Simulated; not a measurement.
**Si_Li (+1) in a 54-atom cell of LiF (Fm-3m)**

Wanted: the geometry of Si_Li at charge +1 in LiF (Fm-3m), and the states that it brings. We take a cell of 54 host atoms with 1 Li taken out and 1 Si put in.

Program: an electronic-structure code. Level of theory: plane-wave PAW DFT, PBEsol; relaxation and single points of a defect supercell at fixed charge in a uniform background. Results are calculated unless marked as measured.

## 1. The starting structure

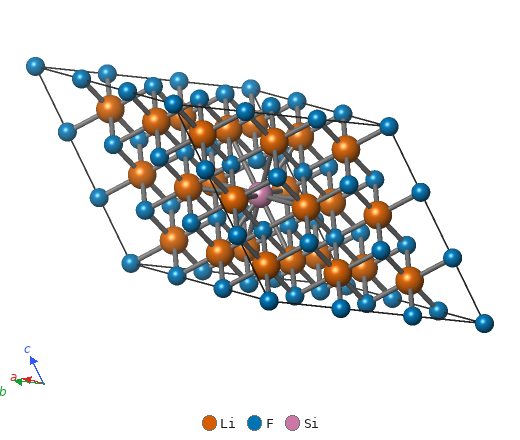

Start, viewed from a free direction; lithium orange, fluorine blue, silicon pink. Bonds to atoms that aren't drawn are left out. Some periodic images of atoms are drawn too.

The cell holds 54 atoms: 26 Li, 27 F and 1 Si. Its edges and angles: a = 8.499 Å, b = 8.499 Å, c = 8.499 Å, α = 60.0°, β = 60.0°, γ = 60.0°. It derives from LiF (space group Fm-3m). Nearest the centre at fractional (0.667, 0.667, 0.333): Si51 at 0.00 Å, F28 at 2.00 Å, F34 at 2.00 Å, F32 at 2.00 Å, F44 at 2.00 Å, F46 at 2.00 Å, F50 at 2.00 Å, Li13 at 2.83 Å. The cell carries charge +1.

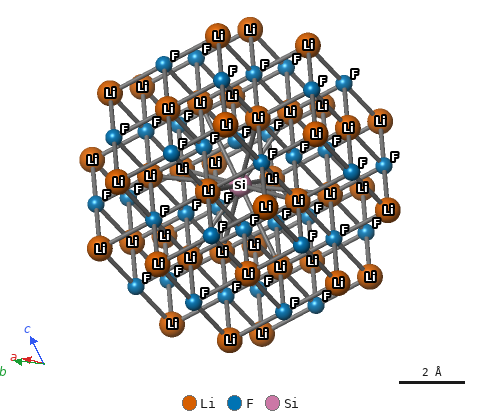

The atoms within 5 Å of the centre.

The host's dielectric constants go in as inputs: 2.09 for the electrons alone, 9.46 with the ions, from a response run on this crystal (DFPT, PBEsol) at that run's own cell.

The cell's shortest repeat is 8.5 Å.

## 2. Geometry, PBEsol

Each atom starts 0.05 Å or so off its site in a random direction: a symmetric start keeps its symmetry, and would miss off-centre moves and Jahn–Teller distortions. Forces are taken at one point at (¼, ¼, ¼). The cell holds 1 electron fewer than the neutral one, with a uniform background that keeps it neutral on the whole.

The input, qp1.relax/input.yaml:

```yaml
crystal:
  lattice:
    - [0.0, 6.00988155, 6.00988155]
    - [6.00988155, 0.0, 6.00988155]
    - [6.00988155, 6.00988155, 0.0]
  atoms:
    - { symbol: Li, position: [0.0, 0.0, 0.0] }
    - { symbol: F, position: [0.16666667, 0.16666667, 0.16666667] }
    - { symbol: Li, position: [0.0, 0.0, 0.33333333] }
    - { symbol: F, position: [0.16666667, 0.16666667, 0.5] }
    - { symbol: Li, position: [0.0, 0.0, 0.66666667] }
    - { symbol: F, position: [0.16666667, 0.16666667, 0.83333333] }
    - { symbol: Li, position: [0.0, 0.33333333, 0.0] }
    - { symbol: F, position: [0.16666667, 0.5, 0.16666667] }
    - { symbol: Li, position: [0.0, 0.33333333, 0.33333333] }
    - { symbol: F, position: [0.16666667, 0.5, 0.5] }
    - { symbol: Li, position: [0.0, 0.33333333, 0.66666667] }
    - { symbol: F, position: [0.16666667, 0.5, 0.83333333] }
    - { symbol: Li, position: [0.0, 0.66666667, 0.0] }
    - { symbol: F, position: [0.16666667, 0.83333333, 0.16666667] }
    - { symbol: Li, position: [0.0, 0.66666667, 0.33333333] }
    - { symbol: F, position: [0.16666667, 0.83333333, 0.5] }
    - { symbol: Li, position: [0.0, 0.66666667, 0.66666667] }
    - { symbol: F, position: [0.16666667, 0.83333333, 0.83333333] }
    - { symbol: Li, position: [0.33333333, 0.0, 0.0] }
    - { symbol: F, position: [0.5, 0.16666667, 0.16666667] }
    - { symbol: Li, position: [0.33333333, 0.0, 0.33333333] }
    - { symbol: F, position: [0.5, 0.16666667, 0.5] }
    - { symbol: Li, position: [0.33333333, 0.0, 0.66666667] }
    - { symbol: F, position: [0.5, 0.16666667, 0.83333333] }
    - { symbol: Li, position: [0.33333333, 0.33333333, 0.0] }
    - { symbol: F, position: [0.5, 0.5, 0.16666667] }
    - { symbol: Li, position: [0.33333333, 0.33333333, 0.33333333] }
    - { symbol: F, position: [0.5, 0.5, 0.5] }
    - { symbol: Li, position: [0.33333333, 0.33333333, 0.66666667] }
    - { symbol: F, position: [0.5, 0.5, 0.83333333] }
    - { symbol: Li, position: [0.33333333, 0.66666667, 0.0] }
    - { symbol: F, position: [0.5, 0.83333333, 0.16666667] }
    - { symbol: Li, position: [0.33333333, 0.66666667, 0.33333333] }
    - { symbol: F, position: [0.5, 0.83333333, 0.5] }
    - { symbol: Li, position: [0.33333333, 0.66666667, 0.66666667] }
    - { symbol: F, position: [0.5, 0.83333333, 0.83333333] }
    - { symbol: Li, position: [0.66666667, 0.0, 0.0] }
    - { symbol: F, position: [0.83333333, 0.16666667, 0.16666667] }
    - { symbol: Li, position: [0.66666667, 0.0, 0.33333333] }
    - { symbol: F, position: [0.83333333, 0.16666667, 0.5] }
    - { symbol: Li, position: [0.66666667, 0.0, 0.66666667] }
    - { symbol: F, position: [0.83333333, 0.16666667, 0.83333333] }
    - { symbol: Li, position: [0.66666667, 0.33333333, 0.0] }
    - { symbol: F, position: [0.83333333, 0.5, 0.16666667] }
    - { symbol: Li, position: [0.66666667, 0.33333333, 0.33333333] }
    - { symbol: F, position: [0.83333333, 0.5, 0.5] }
    - { symbol: Li, position: [0.66666667, 0.33333333, 0.66666667] }
    - { symbol: F, position: [0.83333333, 0.5, 0.83333333] }
    - { symbol: Li, position: [0.66666667, 0.66666667, 0.0] }
    - { symbol: F, position: [0.83333333, 0.83333333, 0.16666667] }
    - { symbol: Si, position: [0.66666667, 0.66666667, 0.33333333] }
    - { symbol: F, position: [0.83333333, 0.83333333, 0.5] }
    - { symbol: Li, position: [0.66666667, 0.66666667, 0.66666667] }
    - { symbol: F, position: [0.83333333, 0.83333333, 0.83333333] }
  host:
    repeats: [3, 3, 3]
    atoms:
      - { symbol: Li, position: [0.0, 0.0, 0.0] }
      - { symbol: F, position: [0.5, 0.5, 0.5] }
total_charge: 1
basis:
  ecutwfc: 420
  xc_grid: 2
hamiltonian:
  xc: pbesol
  pseudopotentials: { kind: paw, paw: { folder: soft_1 }, xc_functional: pbe }
kpoints:
  mp_grid: { grid: [1, 1, 1], shift: [0.25, 0.25, 0.25] }
scf:
  occupations: { method: fixed }
  max_iter: 100
output:
  forces: true
  charged_corrections:
    epsilon: 2.09
    static_epsilon: 9.46
    defect_position: [0.666667, 0.666667, 0.333333]
relax:
  f_tol: 0.02
  max_steps: 80
  random_displacement: { amplitude: 0.05, seed: 1625 }
checkpoint:
  write: "../qp1.relax.run"
  compress: false
  write_wavefunctions: true
  write_every: 100000
```

On the command line:

```sh
dft run input.yaml --threads 4 --pin off --max-ram 7536MiB --backend cpu --events-out ev --progress --plain --runs-dir out
```

Numbers of over 12 decimals in the logs are rounded to 6 here.

What it wrote:

```text
[... repeated set-up lines and file paths are left out, and long positions are rounded to six places ...]
Engine: dft, x86_64-unknown-linux-gnu
Pseudopotentials: kind: paw
Pseudopotential: Li, paw, valence charge 3, recommended cutoff 420 eV (normal), soft_1/Li.paw
Pseudopotential: F, paw, valence charge 7, recommended cutoff 420 eV (normal), soft_1/F.paw
Pseudopotential: Si, paw, valence charge 4, recommended cutoff 420 eV (normal), soft_1/Si.paw
Functional definition: PBEsol
  exchange = pbesol_x
  correlation = pbesol_c
Crystal: 54 atoms, lattice volume = 434.138 Å³
Basis set: ecut = 420 eV, 8441 PW (Γ), exchange–correlation on 120×120×120 points (8 copies of the dense FFT grid, shifted against one another)
Bands: 189, of which v1, the nominal top of the filled ones, is band 135 counted from 1 (134 counted from 0)
Symmetry: 1 space group operations
k-points: 1
Non-local potential: Li, projectors of the file, l = 0: 3, l = 1: 2, l = 2: 1
Non-local potential: F, projectors of the file, l = 0: 2, l = 1: 2, l = 2: 1
Non-local potential: Si, projectors of the file, l = 0: 2, l = 1: 2, l = 2: 1
PAW form: soft (Blöchl's): semilocal exchange-correlation on the pseudo side does not see the compensation charge
PAW frozen core: F, regenerated for the run's functional, and the local potential with it (the file was generated under x = pbe(κ = 0.804, μ = 0.219515), c = pbe(β = 0.066725))
PAW frozen core: Si, regenerated for the run's functional, and the local potential with it (the file was generated under x = pbe(κ = 0.804, μ = 0.219515), c = pbe(β = 0.066725))
PAW one-centre angular grid: Li, 110 points (default); XC on 64 Gauss nodes
PAW one-centre angular grid: F, 110 points (default); XC on 64 Gauss nodes
PAW one-centre angular grid: Si, 110 points (default); XC on 64 Gauss nodes
Initial density: superposition of atomic densities (chi_scale 0.1, normalization cell, long waves kept (reshape's long-wave potential 0.05 eV rms))
Initial wavefunctions: pseudopotential atomic-orbital guess
Functional: x = pbesol(κ = 0.804, μ = 0.123457), c = pbesol(β = 0.046)
SCF iter   1: F=—  HF=-27592.530044 eV  |F-HF|=—  |Δ(HF+E_count)|=         —  Δρ=6.05e-2  dr2=1.07e1  ethr=3.10e-3  ⟨swp⟩=5.0  Hψ=575  notcnv=0  defer=46
preconditioner: auto → Resta (q_TF=auto, 2.521 Å⁻¹)  ε∞=3.3  [insulator: Δε(μ)=2.603 eV  Ē_g=15.080 eV  n_scr=112 (ndim 8)  ℏωp=22.8 eV  f_vac=0.000  ε∞_Penn≈3.3]
SCF iter   2: F=—  HF=-27593.665113 eV  |F-HF|=—  |Δ(HF+E_count)|=    1.14e0  Δρ=3.44e-2  dr2=3.34e0  ethr=3.10e-3  ⟨swp⟩=2.0  Hψ=240  notcnv=0  defer=50
SCF iter   3: F=—  HF=-27594.380815 eV  |F-HF|=—  |Δ(HF+E_count)|=   7.16e-1  Δρ=1.72e-2  dr2=7.42e-1  ethr=1.24e-3  ⟨swp⟩=3.0  Hψ=311  notcnv=0  defer=51
SCF iter   4: F=—  HF=-27594.200143 eV  |F-HF|=—  |Δ(HF+E_count)|=   1.81e-1  Δρ=2.48e-3  dr2=1.98e-2  ethr=2.75e-4  ⟨swp⟩=2.0  Hψ=309  notcnv=0  defer=51
SCF iter   5: F=—  HF=-27594.212971 eV  |F-HF|=—  |Δ(HF+E_count)|=   1.28e-2  Δρ=8.97e-4  dr2=2.63e-3  ethr=7.32e-6  ⟨swp⟩=2.0  Hψ=248  notcnv=0  defer=52
SCF iter   6: F=—  HF=-27594.213474 eV  |F-HF|=—  |Δ(HF+E_count)|=   5.03e-4  Δρ=4.92e-4  dr2=6.18e-4  ethr=9.74e-7  ⟨swp⟩=2.0  Hψ=250  notcnv=0  defer=52
SCF iter   7: F=—  HF=-27594.213360 eV  |F-HF|=—  |Δ(HF+E_count)|=   1.14e-4  Δρ=7.98e-5  dr2=2.66e-5  ethr=2.29e-7  ⟨swp⟩=2.0  Hψ=248  notcnv=0  defer=52
SCF iter   8: F=-27594.213363 eV  HF=-27594.213371 eV  |F-HF|=7.86e-6  |Δ(HF+E_count)|=   1.13e-5  Δρ=5.96e-5  dr2=9.59e-6  ethr=3.70e-9  ⟨swp⟩=4.0  Hψ=543  notcnv=0
SCF 1 converged in 8 iterations: F = -27594.213363 eV  dr2 = 9.59e-6
  greatest PAW one-centre occupation: 1.000 electrons in one spin orbital (limit 2), on the Li atom at site 38 (counted from 0), in its partial waves of l = 0
relax step   1: F+E_penalty+E_count = -27594.21336334 eV  Δ(F+E_penalty+E_count) = +0.000e0 eV  max|allowed force component| = 1.715e0 eV/Å  Δτ_max = 0.0000 Å  (8 SCF iters, dr2 threshold 1.00e-5 eV, accepted)
[... the SCF cycles and remarks between the steps are left out from here to the last step ...]
relax step   2: F+E_penalty+E_count = -27595.10149894 eV  Δ(F+E_penalty+E_count) = -8.881e-1 eV  max|allowed force component| = 9.010e-1 eV/Å  Δτ_max = 0.0690 Å  (5 SCF iters, dr2 threshold 1.00e-4 eV, accepted)
relax step   3: F+E_penalty+E_count = -27595.47786153 eV  Δ(F+E_penalty+E_count) = -3.764e-1 eV  max|allowed force component| = 1.711e-1 eV/Å  Δτ_max = 0.1024 Å  (6 SCF iters, dr2 threshold 5.07e-5 eV, accepted)
relax step   4: F+E_penalty+E_count = -27595.48937713 eV  Δ(F+E_penalty+E_count) = -1.152e-2 eV  max|allowed force component| = 3.064e-2 eV/Å  Δτ_max = 0.0132 Å  (5 SCF iters, dr2 threshold 1.83e-6 eV, accepted)
relax step   5: F+E_penalty+E_count = -27595.49017691 eV  Δ(F+E_penalty+E_count) = -7.998e-4 eV  max|allowed force component| = 3.224e-2 eV/Å  Δτ_max = 0.0065 Å  (6 SCF iters, accepted)
relax step   6: F+E_penalty+E_count = -27595.47680086 eV  Δ(F+E_penalty+E_count) = +1.338e-2 eV  max|allowed force component| = 3.132e-1 eV/Å  Δτ_max = 0.1969 Å  (9 SCF iters, rejected (line search))
relax step   7: F+E_penalty+E_count = -27595.50364635 eV  Δ(F+E_penalty+E_count) = -1.347e-2 eV  max|allowed force component| = 9.776e-2 eV/Å  Δτ_max = 0.0965 Å  (9 SCF iters, accepted)
relax step   8: F+E_penalty+E_count = -27595.49936043 eV  Δ(F+E_penalty+E_count) = +4.286e-3 eV  max|allowed force component| = 2.356e-1 eV/Å  Δτ_max = 0.0965 Å  (6 SCF iters, dr2 threshold 9.56e-6 eV, rejected (line search))
relax step   9: F+E_penalty+E_count = -27595.52267680 eV  Δ(F+E_penalty+E_count) = -1.903e-2 eV  max|allowed force component| = 8.569e-2 eV/Å  Δτ_max = 0.0483 Å  (8 SCF iters, accepted)
relax step  10: F+E_penalty+E_count = -27595.53799002 eV  Δ(F+E_penalty+E_count) = -1.531e-2 eV  max|allowed force component| = 2.858e-2 eV/Å  Δτ_max = 0.0500 Å  (6 SCF iters, dr2 threshold 5.64e-6 eV, accepted)
SCF iter   1: F=—  HF=-27595.552709 eV  |F-HF|=—  |Δ(HF+E_count)|=         —  Δρ=3.53e-3  dr2=5.92e-2  ethr=2.40e-4  ⟨swp⟩=5.0  Hψ=396  notcnv=0  defer=52
SCF iter   2: F=—  HF=-27595.542705 eV  |F-HF|=—  |Δ(HF+E_count)|=   1.00e-2  Δρ=1.80e-3  dr2=8.92e-3  ethr=2.19e-5  ⟨swp⟩=3.0  Hψ=202  notcnv=0  defer=52
SCF iter   3: F=—  HF=-27595.541729 eV  |F-HF|=—  |Δ(HF+E_count)|=   9.77e-4  Δρ=6.49e-4  dr2=1.98e-3  ethr=3.31e-6  ⟨swp⟩=2.0  Hψ=250  notcnv=0  defer=52
SCF iter   4: F=—  HF=-27595.541436 eV  |F-HF|=—  |Δ(HF+E_count)|=   2.93e-4  Δρ=1.89e-4  dr2=1.65e-4  ethr=7.35e-7  ⟨swp⟩=2.0  Hψ=248  notcnv=0  defer=52
SCF iter   5: F=—  HF=-27595.541400 eV  |F-HF|=—  |Δ(HF+E_count)|=   3.59e-5  Δρ=6.79e-5  dr2=1.12e-5  ethr=6.11e-8  ⟨swp⟩=2.0  Hψ=248  notcnv=0  defer=50
SCF iter   6: F=—  HF=-27595.541702 eV  |F-HF|=—  |Δ(HF+E_count)|=   3.02e-4  Δρ=2.64e-5  dr2=1.61e-6  ethr=4.14e-9  ⟨swp⟩=2.0  Hψ=248  notcnv=0  defer=50
SCF iter   7: F=—  HF=-27595.541703 eV  |F-HF|=—  |Δ(HF+E_count)|=   2.62e-7  Δρ=6.35e-6  dr2=1.11e-7  ethr=5.98e-10  ⟨swp⟩=2.0  Hψ=248  notcnv=0  defer=50
SCF iter   8: F=-27595.541703 eV  HF=-27595.541703 eV  |F-HF|=2.17e-8  |Δ(HF+E_count)|=   6.66e-8  Δρ=3.60e-6  dr2=3.26e-8  ethr=3.70e-11  ⟨swp⟩=3.0  Hψ=461  notcnv=0
SCF 11 converged in 8 iterations: F = -27595.541703 eV  dr2 = 3.26e-8
relax step  11: F+E_penalty+E_count = -27595.54170263 eV  Δ(F+E_penalty+E_count) = -3.713e-3 eV  max|allowed force component| = 7.676e-3 eV/Å  Δτ_max = 0.0446 Å  (8 SCF iters, accepted)
NSCF: frozen V_eff on 1 k-points
the band table was solved once a step of the walk had ended and its energy, with any forces and stress, was formed, with the checks that follow a solve (905 applications of the Hamiltonian). They found nothing against the state; [...]
SCF converged after 8 iterations
Free energy (F): -27595.541703 eV
Harris-Foulkes:  -27595.541703 eV  (|F-HF|=2.17e-8)
Internal energy: -27595.541703 eV  (E = F + TS)
E sigma→0 (E₀):  -27595.541703 eV
Fermi energy:    5.049688 eV
--- Per-component energies (eV) ---
  E_band       = -2998.964791
  E_kinetic    = 5843.132326
  E_local      = -17438.543812  (includes V_loc(G=0)·N_el)
  E_nonlocal   = 1882.508159
  E_hartree    = 6066.311725
  E_xc         = -2358.995933
  E_vxc        = -3022.782460  (∫ρ·V_xc dr)
  E_paw        = -6437.344031  (= ΣΔE_a)
  E_vpaw       = -2395.931793  (= ΣTr[D̂ρ^β])
  E_aug_tail   = 0.026157  (compensation charges beyond the density's cutoff)
  E_ewald      = -15153.813807
  E_core_change = 1.177513  (= ΣΔE_core)
  E_smearing   = -0.000000  (= −TS)
  E_closure    = 0.000000  (closes the sum)
  E_deformation_potential = 15.984509  (in the stress; not in F)
  Σ components = -27595.541703   (vs F -27595.541703, Δ=0.00e0)
--- Forces (eV/Å), atoms counted from 1 ---
  atom   1  Li    -0.00047767     0.00106004     0.00104453
  atom   2  F      0.00013515    -0.00003670    -0.00057880
  [... 25 atoms left out ...]
  atom  28  F      0.00095653    -0.00095511    -0.00418432
  [... 3 atoms left out ...]
  atom  32  F      0.00333574    -0.00146406     0.00054570
  [... 1 atom left out ...]
  atom  34  F     -0.00165296    -0.00195017     0.00149218
  atom  35  Li    -0.00312031     0.00140220     0.00085977
  [... 8 atoms left out ...]
  atom  44  F      0.00118013    -0.00114162     0.00234811
  [... 1 atom left out ...]
  atom  46  F      0.00332434     0.00173461     0.00128238
  atom  47  Li    -0.00033015    -0.00146840    -0.00248912
  [... 2 atoms left out ...]
  atom  50  F      0.00289558    -0.00379495    -0.00580398
  atom  51  Si    -0.00767594     0.00473847     0.00474447
  [... 1 atom left out ...]
  atom  53  Li     0.00002772     0.00016984     0.00079460
  [... 1 atom left out ...]
  max |Σ_I F_I| component: 2.46e-5 eV/Å
--- Charged-cell corrections in eV (Makov–Payne, q = +1.000 e, ε = 9.460) ---
  F (periodic)     = -27595.541703  (uncorrected; the corrections below are reported, never added to it)
  E_corr1          = +0.290309  (monopole, q²α_M/2εL)
  F Makov-Payne    = -27595.251393  (F + E_corr1; no measured alignment; for a localised charge, not one spread in a band: unchecked)
  no potential alignment in this run, which stands beside a crystal: run the host's input off dft write-host-input, and read the two finished runs by dft place-levels (neither reads a slab, a wire or a sheet, whose cell leaves a vacuum)
--- Band table (eV) ---
  k-point 0: bands = ["-38.8553", "-38.8352", "-38.8283", "-38.8162", [... 181 left out ...] "18.4679", "18.5408", "18.5656", "18.7394"]
--- Relaxed structure (11 steps of the walk, 9 accepted, 0 SCFs on fresh bases) ---
  F+E_penalty+E_count = -27595.54170263 eV   max|allowed force component| = 7.676e-3 eV/Å
  atoms:
    - { symbol: Li, position: [0.002824, 0.004778, -0.003200] }
    - { symbol: F, position: [0.164371, 0.168847, 0.165773] }
    [... 25 atoms left out ...]
    - { symbol: F, position: [0.490246, 0.472642, 0.519422] }
    [... 3 atoms left out ...]
    - { symbol: F, position: [0.488382, 0.853181, 0.139038] }
    [... 1 atom left out ...]
    - { symbol: F, position: [0.488543, 0.852629, 0.520606] }
    - { symbol: Li, position: [0.334199, 0.666624, 0.667557] }
    [... 8 atoms left out ...]
    - { symbol: F, position: [0.843862, 0.503506, 0.171692] }
    [... 1 atom left out ...]
    - { symbol: F, position: [0.843032, 0.503713, 0.482318] }
    - { symbol: Li, position: [0.658677, 0.320205, 0.678947] }
    [... 2 atoms left out ...]
    - { symbol: F, position: [0.845033, 0.815157, 0.170470] }
    - { symbol: Si, position: [0.684373, 0.660888, 0.327791] }
    [... 1 atom left out ...]
    - { symbol: Li, position: [0.657955, 0.676761, 0.678882] }
    [... 1 atom left out ...]
```

Wall time 55 s (4 threads of Intel Xeon Platinum 8375C at 2.90GHz (Ice Lake), shared host); peak memory 0.87 GiB; 2.3 min of CPU time.

Relaxation path:

| step | energy less that of the first step (eV) | largest force component (eV/Å) |
| --- | --- | --- |
| 1 | 0.0000 | 1.7152 |
| 2 | -0.8881 | 0.9010 |
| 3 | -1.2645 | 0.1711 |
| 4 | -1.2760 | 0.0306 |
| 5 | -1.2768 | 0.0322 |
| 6 | -1.2634 | 0.3132 |
| 7 | -1.2903 | 0.0978 |
| 8 | -1.2860 | 0.2356 |
| 9 | -1.3093 | 0.0857 |
| 10 | -1.3246 | 0.0286 |
| 11 | -1.3283 | 0.0077 |

Relaxation steps 6, 8 were tried and not accepted.

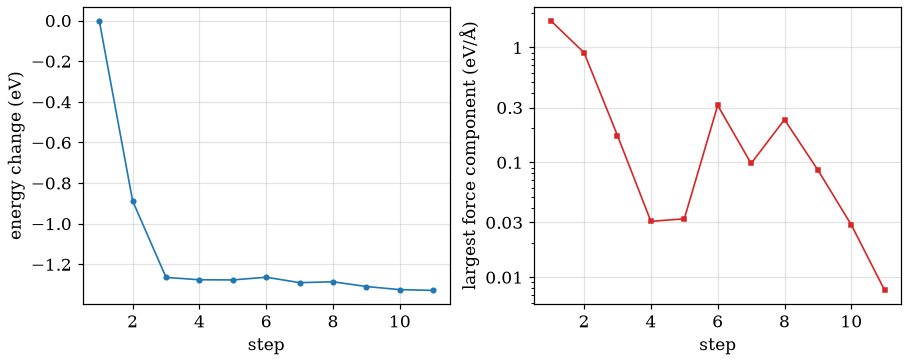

Energy and largest force along the relaxation.

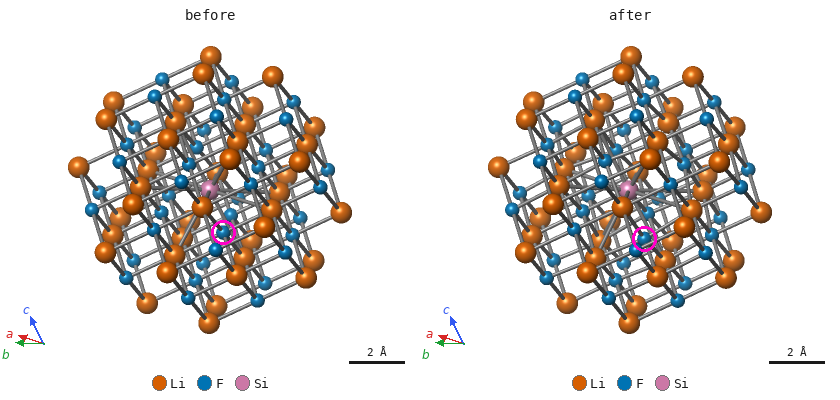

Before and after: the atoms that start within 5 Å of the centre. F32, which moves most, is ringed if it is among them.

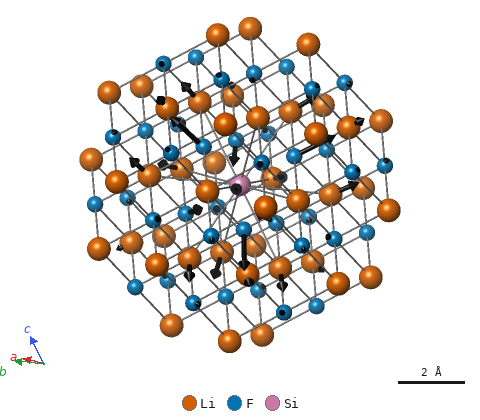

Displacements in the relaxation from the typed sites near the centre, exaggerated, the mean shift taken out; the longest in the cell stands for 0.25 Å.

The atoms that moved most (Å, from the sites as typed, ahead of the random displacement, the mean shift of all atoms taken out):

| atom | dx | dy | dz | length |
| --- | --- | --- | --- | --- |
| F32 | -0.048 | -0.242 | 0.046 | 0.251 |
| F34 | 0.239 | 0.049 | 0.044 | 0.247 |
| F28 | -0.049 | 0.052 | -0.226 | 0.237 |
| Li9 | -0.131 | 0.130 | 0.009 | 0.185 |
| Li15 | -0.010 | 0.128 | 0.130 | 0.183 |
| Li13 | -0.128 | 0.011 | 0.129 | 0.182 |
| Li49 | -0.015 | -0.133 | 0.005 | 0.134 |
| Li53 | 0.133 | 0.015 | 0.005 | 0.134 |

The largest force component ends at 0.0077 eV/Å, within the tolerance of 0.02 eV/Å. The energy fell by 1.33 eV, counted from the randomly displaced start.

Neighbours of Si51 at the end:

| atom | distance (Å) |
| --- | --- |
| F46 | 1.882 |
| F44 | 1.884 |
| F50 | 1.893 |
| F28 | 2.298 |
| F34 | 2.311 |
| F32 | 2.312 |
| Li13 | 2.918 |
| Li15 | 2.921 |
| Li9 | 2.922 |
| Li21 | 2.927 |
| Li33 | 2.927 |
| Li35 | 2.933 |
| Li37 | 2.941 |
| Li39 | 2.941 |
| Li49 | 2.943 |
| Li45 | 2.944 |

(Continued in part 2 of 2.)

[Logs are printed without paths, hosts, clocks, repeated set-up lines and the standing remarks that a program may print on its own settings, such as how far it seeks lower states.]

[Hosts, paths, dates, database ids (printed as entryN), source tags and the programs' standing remarks are cut or masked in the printed files.]

[A defect's name tells the site on which it was built; relaxed atoms can leave that site.]

[For some hosts the program warned that the k-mesh of the response run may be too coarse for force constants and the static dielectric constant; such warnings are not shown here.]
